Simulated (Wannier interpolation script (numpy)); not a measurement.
# Spin Hall conductivity of YAu

YAu in the cubic space group Pm3̄m, with a = 3.559 Å. The sum runs over 88 × 88 × 88 k-points of a Wannier model, built from a PBEsol run with spin–orbit coupling in the unnamed code on 4 × 4 × 4 points, with Fermi occupations at 100 K. The component σ^z_xy gives the flow along x of spin along z when the field points along y; the unit is (ħ/e) S/cm, and numbers given in ħ/2e are twice as large. In this cubic crystal one number holds for every such set of perpendicular axes, up to the sign.

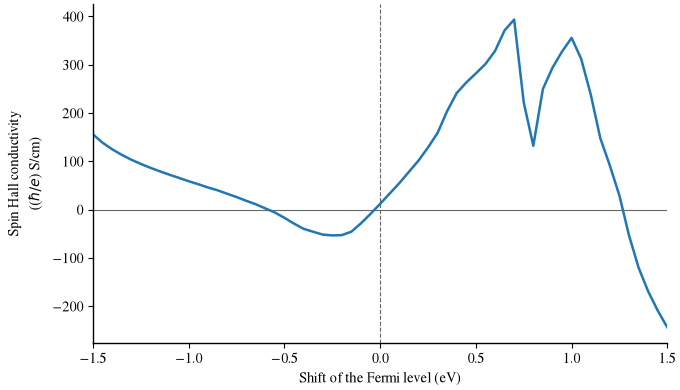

## Read from the plot

1. What spin Hall conductivity does the plot give for the neutral crystal?
2. Does the sign change within the plot, and where?
3. Would a small change of filling matter?

## Answers

1. 12 (ħ/e) S/cm.
2. Yes, at about −0.60, 0 and +1.25 eV.
3. Yes: within ±0.1 eV the value runs from −28 to 55 (ħ/e) S/cm.

So close to a change of sign, neither the size nor the sign of that value is settled. Small kinks in the curve can come from the finite mesh. Shifting the Fermi level leaves the bands as they are, which real doping does only roughly. What impurities add to the effect isn't part of this sum.

Unless a measurement is named, the values are calculated.

Cost of the run (Wannier interpolation script, sums over meshes up to 88×88×88, PBEsol, spin-orbit, YAu, 2 atoms, k-mesh 4×4×4, cutoff 420 eV): 56 s of wall time on 4 threads of Intel Xeon Platinum 8488C (Sapphire Rapids), shared host. The earlier runs whose files it reads are not counted.
